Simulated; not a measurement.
Geometry relaxation, with input and output: C12H10F2W (part 1 of 2)

The run: geometry relaxation of C12H10F2W (W(C6H5F)2). Method and program: RKS r2SCAN-D4/def2-SVP.

The geometry: GFN2-xTB start. Figures and captions count atoms from 1; the log counts them from 0 in places.

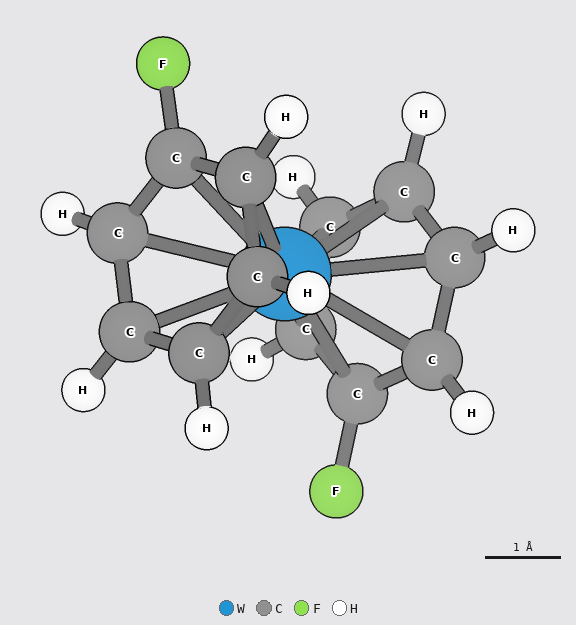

The starting structure (ball-and-stick view, seen at a tilt). Sticks mark near contacts.

### Input
```yaml
crystal:
  periodic: [false, false, false]
  atoms:
    - {symbol: W, position_ang: [0.014150, -0.000670, -0.000080]}
    - {symbol: C, position_ang: [-0.180410, 1.369490, 1.847960]}
    - {symbol: F, position_ang: [-0.359660, 2.706830, 1.866710]}
    - {symbol: C, position_ang: [-1.317040, 0.532630, 1.844830]}
    - {symbol: C, position_ang: [-1.123200, -0.870720, 1.863470]}
    - {symbol: C, position_ang: [0.184360, -1.403270, 1.882410]}
    - {symbol: C, position_ang: [1.311120, -0.545180, 1.878110]}
    - {symbol: C, position_ang: [1.134690, 0.859690, 1.872970]}
    - {symbol: H, position_ang: [-2.304740, 0.972570, 1.876100]}
    - {symbol: H, position_ang: [-1.980370, -1.530400, 1.898940]}
    - {symbol: H, position_ang: [0.326810, -2.475590, 1.920860]}
    - {symbol: H, position_ang: [2.309870, -0.959170, 1.932660]}
    - {symbol: H, position_ang: [1.972800, 1.541260, 1.924800]}
    - {symbol: C, position_ang: [-0.459190, -1.301090, -1.847840]}
    - {symbol: F, position_ang: [-0.916850, -2.570320, -1.865470]}
    - {symbol: C, position_ang: [-1.393550, -0.242770, -1.849490]}
    - {symbol: C, position_ang: [-0.907470, 1.087870, -1.868250]}
    - {symbol: C, position_ang: [0.483200, 1.331850, -1.882170]}
    - {symbol: C, position_ang: [1.403250, 0.254790, -1.873550]}
    - {symbol: C, position_ang: [0.934070, -1.080920, -1.868990]}
    - {symbol: H, position_ang: [-2.451730, -0.464500, -1.883980]}
    - {symbol: H, position_ang: [-1.605620, 1.913680, -1.907080]}
    - {symbol: H, position_ang: [0.849340, 2.349800, -1.919970]}
    - {symbol: H, position_ang: [2.467020, 0.448640, -1.924730]}
    - {symbol: H, position_ang: [1.609150, -1.924500, -1.918230]}
basis:
  gaussian: {orbitals: def2-SVP}
hamiltonian: {xc: r2scan, dispersion: d4}
scf: {lower_state_search: "off"}
output: {orbitals: {seedname: orbitals}}
relax: {f_tol: 0.03, max_steps: 70}
```

Launched with:
```bash
dft run in.yaml --threads 4 --pin off --events-out ev --progress --plain --max-ram 6963MiB
```

### Log
```
Functional definition: r2SCAN
  name "r2SCAN"
  cite "Furness, Kaplan, Ning, Perdew & Sun, J. Phys. Chem. Lett. 11, 8208 (2020) doi:10.1021/acs.jpclett.0c02405"
  cite "Furness, Kaplan, Ning, Perdew & Sun, J. Phys. Chem. Lett. 11, 9248 (2020) doi:10.1021/acs.jpclett.0c03077"
  parent r2scan
  parameter k0 = 0.174
  parameter k1 = 0.065
  parameter a1 = 4.9479
  exchange = r2scan_x(k0 = k0, k1 = k1, a1 = a1)
  correlation = r2scan_c
these checks for a lower state are left out or cut short: stability, starts, cluster_reference, orbital_swaps, neighbouring_geometries, increment
3079 factors; their error is unknown
mean field evaluation 1: about -19826.8526 eV, gradient 8.1e1 eV
mean field evaluation 2: about -19806.2156 eV, gradient 1.2e2 eV
mean field evaluation 4: about -19843.3032 eV, gradient 2.2e1 eV
mean field evaluation 8: about -19844.3916 eV, gradient 1.9e-1 eV
mean field evaluation 16: about -19844.2062 eV, gradient 3.7e-3 eV
mean field -19844.20622470 eV, -729.2611278717 hartree, gradient 6.2e-6 eV, S^2 0.000000; 0 other end points of the search recorded, 0 dependent functions left out
the calculation of the forces begins
reference -19844.20624243 eV, -729.2611285232 hartree; 57, 57 occupied and 221, 221 virtual orbitals, 3079 factors
relax step   1: F+E_penalty+E_count = -19844.46859939 eV  Δ(F+E_penalty+E_count) = +0.000e0 eV  max|allowed force component| = 3.909e-1 eV/Å  Δτ_max = 0.0000 Å  (23 SCF iters, accepted)
these checks for a lower state are left out or cut short: stability, starts, cluster_reference, orbital_swaps, neighbouring_geometries, increment
3079 factors; their error is unknown
mean field evaluation 32: about -19844.3706 eV, gradient 6.0e-1 eV
mean field -19844.37135481 eV, -729.2671962913 hartree, gradient 3.3e-6 eV, S^2 0.000000; 0 other end points of the search recorded, 0 dependent functions left out
[... from here on the field's lines of each further geometry are left out, up to the last ...]
relax step   2: F+E_penalty+E_count = -19844.64048845 eV  Δ(F+E_penalty+E_count) = -1.719e-1 eV  max|allowed force component| = 2.552e-1 eV/Å  Δτ_max = 0.1750 Å  (28 SCF iters, accepted)
relax step   3: F+E_penalty+E_count = -19844.65229520 eV  Δ(F+E_penalty+E_count) = -1.181e-2 eV  max|allowed force component| = 9.240e-2 eV/Å  Δτ_max = 0.0431 Å  (23 SCF iters, accepted)
relax step   4: F+E_penalty+E_count = -19844.65376210 eV  Δ(F+E_penalty+E_count) = -1.467e-3 eV  max|allowed force component| = 4.392e-2 eV/Å  Δτ_max = 0.0107 Å  (23 SCF iters, accepted)
relax step   5: F+E_penalty+E_count = -19844.65511236 eV  Δ(F+E_penalty+E_count) = -1.350e-3 eV  max|allowed force component| = 3.600e-2 eV/Å  Δτ_max = 0.0205 Å  (23 SCF iters, accepted)
relax step   6: F+E_penalty+E_count = -19844.65757080 eV  Δ(F+E_penalty+E_count) = -2.458e-3 eV  max|allowed force component| = 8.033e-2 eV/Å  Δτ_max = 0.0574 Å  (26 SCF iters, accepted)
relax step   7: F+E_penalty+E_count = -19844.65840569 eV  Δ(F+E_penalty+E_count) = -8.349e-4 eV  max|allowed force component| = 1.869e-1 eV/Å  Δτ_max = 0.1481 Å  (26 SCF iters, accepted)
relax step   8: F+E_penalty+E_count = -19844.66413393 eV  Δ(F+E_penalty+E_count) = -5.728e-3 eV  max|allowed force component| = 8.436e-2 eV/Å  Δτ_max = 0.0375 Å  (25 SCF iters, accepted)
relax step   9: F+E_penalty+E_count = -19844.66958629 eV  Δ(F+E_penalty+E_count) = -5.452e-3 eV  max|allowed force component| = 8.410e-2 eV/Å  Δτ_max = 0.0574 Å  (21 SCF iters, accepted)
relax step  10: F+E_penalty+E_count = -19844.67613962 eV  Δ(F+E_penalty+E_count) = -6.553e-3 eV  max|allowed force component| = 2.521e-1 eV/Å  Δτ_max = 0.1967 Å  (27 SCF iters, accepted)
relax step  11: F+E_penalty+E_count = -19844.68039597 eV  Δ(F+E_penalty+E_count) = -4.256e-3 eV  max|allowed force component| = 2.988e-1 eV/Å  Δτ_max = 0.0367 Å  (21 SCF iters, accepted)
relax step  12: F+E_penalty+E_count = -19844.68487889 eV  Δ(F+E_penalty+E_count) = -4.483e-3 eV  max|allowed force component| = 9.173e-2 eV/Å  Δτ_max = 0.0263 Å  (23 SCF iters, accepted)
relax step  13: F+E_penalty+E_count = -19844.68706005 eV  Δ(F+E_penalty+E_count) = -2.181e-3 eV  max|allowed force component| = 6.753e-2 eV/Å  Δτ_max = 0.0489 Å  (22 SCF iters, accepted)
the calculation of the forces begins
reference -19844.42005994 eV, -729.2689861719 hartree; 57, 57 occupied and 221, 221 virtual orbitals, 3079 factors
relax step  14: F+E_penalty+E_count = -19844.68813343 eV  Δ(F+E_penalty+E_count) = -1.073e-3 eV  max|allowed force component| = 3.795e-2 eV/Å  Δτ_max = 0.0596 Å  (22 SCF iters, accepted)
these checks for a lower state are left out or cut short: stability, starts, cluster_reference, orbital_swaps, neighbouring_geometries, increment
3079 factors; their error is unknown
mean field evaluation 128: about -19844.5978 eV, gradient 3.5e-3 eV
mean field -19844.42022535 eV, -729.2689922504 hartree, gradient 3.7e-6 eV, S^2 0.000000; 0 other end points of the search recorded, 0 dependent functions left out
the calculation of the forces begins
reference -19844.42024324 eV, -729.2689929077 hartree; 57, 57 occupied and 221, 221 virtual orbitals, 3079 factors
relax step  15: F+E_penalty+E_count = -19844.68837262 eV  Δ(F+E_penalty+E_count) = -2.392e-4 eV  max|allowed force component| = 1.654e-2 eV/Å  Δτ_max = 0.0084 Å  (24 SCF iters, accepted)
```

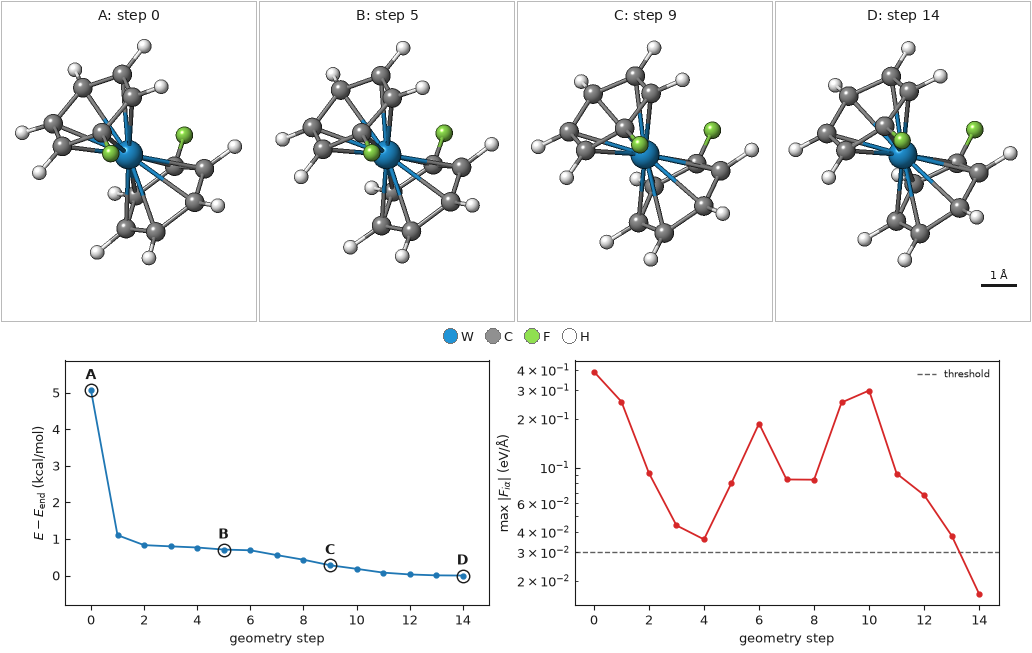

Frames of the relaxation (ball-and-stick view, seen at an oblique angle) above the curves, on which the letters mark them (the first geometry is step 0 here and step 1 in the log).

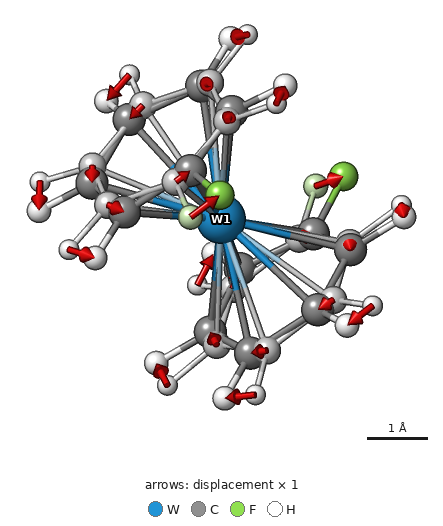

Start (faint) and end (solid) with the displacements as red arrows, at true length (ball-and-stick view, seen at an oblique angle). The two geometries are laid on each other by the best rigid fit. The energy falls by 5.07 kcal/mol in 14 geometry steps. The largest force component goes from 0.39 to 0.017 eV/Å. The largest moves after the best rigid fit, 0.62 Å, are those of F3 and F15. Largest moves by element: F 0.62 Å, H 0.61 Å, C 0.37 Å, W 0.01 Å. Distances before and after: W1–C20 2.346 → 2.260 Å, W1–C17 2.350 → 2.272 Å, W1–C19 2.346 → 2.286 Å, W1–C16 2.337 → 2.292 Å. Among the angles that change: W1–C2–C8 73.8° → 69.9°, W1–C6–H11 128.9° → 125.4°, W1–C20–C14 70.9° → 73.9°. (Atoms are counted from 1 in the order of the input.)

```
Total energy: -19844.68839050 eV, -729.2788471380 hartree
Atom 0 at     0.008847    -0.001016     0.000014 Å, force     0.005319     0.001565    -0.000127 eV/Å
Atom 1 at    -0.485129     1.305673     1.841496 Å, force    -0.005394     0.005822     0.002149 eV/Å
Atom 2 at    -0.963241     2.564631     1.840053 Å, force     0.005666    -0.013299    -0.001873 eV/Å
Atom 3 at    -1.405187     0.239109     1.788365 Å, force     0.016114    -0.004580    -0.002348 eV/Å
Atom 4 at    -0.902269    -1.108720     1.762042 Å, force     0.002095     0.009272    -0.002091 eV/Å
Atom 5 at     0.505814    -1.314282     1.844384 Å, force    -0.000455     0.013399     0.000920 eV/Å
Atom 6 at     1.415020    -0.227582     1.788562 Å, force    -0.015034     0.002470     0.001020 eV/Å
Atom 7 at     0.919791     1.123743     1.735869 Å, force    -0.004879    -0.013078     0.000094 eV/Å
Atom 8 at    -2.476936     0.453358     1.786142 Å, force    -0.000152     0.000098    -0.000921 eV/Å
Atom 9 at    -1.591546    -1.956299     1.774111 Å, force     0.000430     0.000159    -0.000308 eV/Å
Atom 10 at     0.896471    -2.335655     1.808111 Å, force     0.000332     0.001132    -0.002203 eV/Å
Atom 11 at     2.492652    -0.412756     1.775396 Å, force    -0.000732     0.000403    -0.001364 eV/Å
Atom 12 at     1.586404     1.989223     1.768090 Å, force    -0.000512    -0.000337    -0.000480 eV/Å
Atom 13 at    -0.743678    -1.174325    -1.843707 Å, force    -0.006605    -0.005214    -0.001487 eV/Å
Atom 14 at    -1.477068    -2.303812    -1.844269 Å, force     0.008400     0.011924     0.001421 eV/Å
Atom 15 at    -1.417740     0.062604    -1.793332 Å, force     0.016537     0.000784     0.002360 eV/Å
Atom 16 at    -0.641429     1.273711    -1.764776 Å, force     0.000031    -0.010126     0.002320 eV/Å
Atom 17 at     0.778559     1.177013    -1.842076 Å, force    -0.002831    -0.013356    -0.001553 eV/Å
Atom 18 at     1.437399    -0.077263    -1.783518 Å, force    -0.015611     0.000554    -0.000987 eV/Å
Atom 19 at     0.667579    -1.293391    -1.733098 Å, force    -0.001736     0.013402    -0.000171 eV/Å
Atom 20 at    -2.510562     0.079670    -1.794927 Å, force    -0.000165     0.000065     0.000858 eV/Å
Atom 21 at    -1.135963     2.247808    -1.778991 Å, force     0.000373    -0.000154     0.000627 eV/Å
Atom 22 at     1.376123     2.092769    -1.804143 Å, force     0.000021    -0.001138     0.002556 eV/Å
Atom 23 at     2.529774    -0.123984    -1.766559 Å, force    -0.000835    -0.000308     0.001439 eV/Å
Atom 24 at     1.136314    -2.280228    -1.763247 Å, force    -0.000377     0.000544     0.000149 eV/Å
Dipole moment:     0.261566    -0.027853     0.000448 e Å
Checks for a lower state left out: stability, starts, cluster_reference, orbital_swaps, neighbouring_geometries, increment
```

### Trajectory as extended XYZ (Å, eV, eV/Å), 15 frames, from step=1 to step=15
```
25
Properties=species:S:1:pos:R:3:forces:R:3 step=1 energy=-19844.46860
W     0.0141   -0.0007   -0.0001    0.0747  -0.0193   0.0009
C    -0.1804    1.3695    1.8480   -0.0273   0.3224  -0.1136
F    -0.3597    2.7068    1.8667    0.0133  -0.0925   0.0422
C    -1.3170    0.5326    1.8448    0.1889   0.1677  -0.2575
C    -1.1232   -0.8707    1.8635    0.0925  -0.0456  -0.1639
C     0.1844   -1.4033    1.8824   -0.0346   0.0773  -0.0964
C     1.3111   -0.5452    1.8781   -0.0736   0.0045  -0.1516
C     1.1347    0.8597    1.8730   -0.2219   0.0914  -0.2836
H    -2.3047    0.9726    1.8761   -0.3625   0.1725  -0.0853
H    -1.9804   -1.5304    1.8989   -0.3034  -0.2543  -0.0819
H     0.3268   -2.4756    1.9209    0.0466  -0.3755  -0.1148
H     2.3099   -0.9592    1.9327    0.3545  -0.1631  -0.1069
H     1.9728    1.5413    1.9248    0.3102   0.2689  -0.0506
C    -0.4592   -1.3011   -1.8478   -0.0965  -0.2999   0.1146
F    -0.9169   -2.5703   -1.8655    0.0300   0.0840  -0.0444
C    -1.3936   -0.2428   -1.8495    0.1549  -0.2101   0.2598
C    -0.9075    1.0879   -1.8682    0.1040   0.0203   0.1643
C     0.4832    1.3318   -1.8822   -0.0468  -0.0684   0.0968
C     1.4033    0.2548   -1.8736   -0.0737   0.0240   0.1496
C     0.9341   -1.0809   -1.8690   -0.2441  -0.0441   0.2825
H    -2.4517   -0.4645   -1.8840   -0.3909  -0.0905   0.0843
H    -1.6056    1.9137   -1.9071   -0.2462   0.3167   0.0802
H     0.8493    2.3498   -1.9200    0.1243   0.3560   0.1131
H     2.4670    0.4486   -1.9247    0.3820   0.0839   0.1078
H     1.6092   -1.9245   -1.9182    0.2457  -0.3260   0.0543
25
Properties=species:S:1:pos:R:3:forces:R:3 step=2 energy=-19844.64049
W     0.0167   -0.0018    0.0000   -0.1097   0.0210  -0.0006
C    -0.1808    1.3916    1.7914    0.0224   0.1151   0.1014
F    -0.3609    2.7274    1.8121    0.0012  -0.0215  -0.0331
C    -1.3210    0.5516    1.7630   -0.0243   0.1144   0.0008
C    -1.1267   -0.8608    1.7826   -0.1203  -0.2011  -0.0066
C     0.1873   -1.3950    1.8081    0.0016  -0.1870   0.0277
C     1.3188   -0.5309    1.7943    0.2342  -0.1320  -0.0404
C     1.1396    0.8821    1.7890   -0.0346   0.1358  -0.0136
H    -2.3176    0.9958    1.7350   -0.0550   0.0287   0.0174
H    -1.9907   -1.5288    1.7445   -0.0198  -0.0255   0.0484
H     0.3324   -2.4779    1.7571   -0.0058   0.0155   0.0622
H     2.3289   -0.9498    1.7590   -0.0142  -0.0053   0.0516
H     1.9851    1.5716    1.7912    0.0588   0.0588   0.0313
C    -0.4646   -1.3226   -1.7919   -0.0038  -0.1144  -0.1010
F    -0.9228   -2.5902   -1.8128    0.0043   0.0184   0.0315
C    -1.4017   -0.2605   -1.7676   -0.0452  -0.1121  -0.0014
C    -0.9132    1.0789   -1.7868   -0.0730   0.2194   0.0073
C     0.4841    1.3233   -1.8074    0.0416   0.1760  -0.0285
C     1.4074    0.2394   -1.7896    0.2552   0.0850   0.0407
C     0.9337   -1.1037   -1.7851   -0.0631  -0.1304   0.0142
H    -2.4697   -0.4842   -1.7429   -0.0602  -0.0155  -0.0179
H    -1.6165    1.9144   -1.7520   -0.0144   0.0300  -0.0474
H     0.8547    2.3510   -1.7565   -0.0082  -0.0124  -0.0603
H     2.4831    0.4357   -1.7509   -0.0121   0.0074  -0.0510
H     1.6143   -1.9564   -1.7838    0.0446  -0.0680  -0.0326
25
Properties=species:S:1:pos:R:3:forces:R:3 step=3 energy=-19844.65229
W     0.0101   -0.0008    0.0000    0.0573  -0.0088   0.0007
C    -0.1833    1.3875    1.8005    0.0178   0.0246   0.0460
F    -0.3657    2.7228    1.8152    0.0016  -0.0256  -0.0033
C    -1.3236    0.5448    1.7716   -0.0067   0.0537  -0.0136
C    -1.1279   -0.8716    1.7915   -0.0190  -0.0901   0.0179
C     0.1895   -1.4033    1.8165   -0.0210  -0.0123   0.0491
C     1.3223   -0.5361    1.7946    0.0442  -0.0436   0.0016
C     1.1391    0.8805    1.7913   -0.0385   0.0719  -0.0050
H    -2.3225    0.9890    1.7557    0.0034  -0.0007   0.0021
H    -1.9922   -1.5423    1.7816    0.0184   0.0075  -0.0037
H     0.3360   -2.4873    1.7990   -0.0033   0.0264  -0.0211
H     2.3335   -0.9543    1.7843   -0.0216   0.0041  -0.0168
H     1.9844    1.5738    1.8070   -0.0025   0.0019  -0.0038
C    -0.4661   -1.3181   -1.8011    0.0116  -0.0259  -0.0482
F    -0.9265   -2.5847   -1.8166    0.0070   0.0245   0.0040
C    -1.4027   -0.2534   -1.7763   -0.0166  -0.0531   0.0130
C    -0.9121    1.0896   -1.7955    0.0004   0.0924  -0.0169
C     0.4880    1.3309   -1.8158   -0.0170   0.0151  -0.0480
C     1.4120    0.2438   -1.7900    0.0518   0.0362  -0.0016
C     0.9336   -1.1021   -1.7875   -0.0537  -0.0632   0.0050
H    -2.4729   -0.4766   -1.7639    0.0034   0.0006  -0.0018
H    -1.6150    1.9279   -1.7885    0.0161  -0.0108   0.0033
H     0.8603    2.3593   -1.7975   -0.0086  -0.0238   0.0203
H     2.4886    0.4390   -1.7760   -0.0217  -0.0001   0.0166
H     1.6132   -1.9584   -1.8004   -0.0029  -0.0006   0.0042
25
Properties=species:S:1:pos:R:3:forces:R:3 step=4 energy=-19844.65376
W     0.0105   -0.0010    0.0000   -0.0004   0.0005   0.0000
C    -0.1862    1.3879    1.8048    0.0093   0.0035   0.0249
F    -0.3718    2.7224    1.8176   -0.0004  -0.0218   0.0000
C    -1.3247    0.5426    1.7730    0.0046   0.0227  -0.0136
C    -1.1262   -0.8748    1.7944    0.0125  -0.0439   0.0006
C     0.1926   -1.4026    1.8204   -0.0124   0.0219   0.0120
C     1.3242   -0.5328    1.7935    0.0064  -0.0219  -0.0137
C     1.1372    0.8847    1.7911   -0.0200   0.0418  -0.0146
H    -2.3245    0.9849    1.7581    0.0067  -0.0031  -0.0006
H    -1.9883   -1.5477    1.7841    0.0097   0.0047  -0.0011
H     0.3417   -2.4855    1.7956    0.0003   0.0071  -0.0035
H     2.3356   -0.9490    1.7754   -0.0082   0.0018  -0.0011
H     1.9807    1.5805    1.8042   -0.0072  -0.0034   0.0015
C    -0.4690   -1.3179   -1.8057    0.0078  -0.0048  -0.0252
F    -0.9324   -2.5831   -1.8192    0.0043   0.0213  -0.0002
C    -1.4033   -0.2510   -1.7778   -0.0001  -0.0245   0.0136
C    -0.9097    1.0924   -1.7983    0.0213   0.0405  -0.0001
C     0.4910    1.3295   -1.8194   -0.0162  -0.0196  -0.0123
C     1.4131    0.2402   -1.7888    0.0106   0.0214   0.0137
C     0.9307   -1.1057   -1.7874   -0.0286  -0.0375   0.0150
H    -2.4740   -0.4721   -1.7663    0.0072   0.0020   0.0006
H    -1.6101    1.9323   -1.7909    0.0085  -0.0066   0.0012
H     0.8655    2.3565   -1.7939   -0.0013  -0.0066   0.0037
H     2.4895    0.4334   -1.7670   -0.0083  -0.0004   0.0010
H     1.6081   -1.9641   -1.7977   -0.0061   0.0051  -0.0017
```

The r2SCAN-D4/def2-SVP relaxation behind this (25 atoms in its input) took 2.5 min on 4 threads of Arm Neoverse V2. The host was shared with other jobs. The program was a development build.
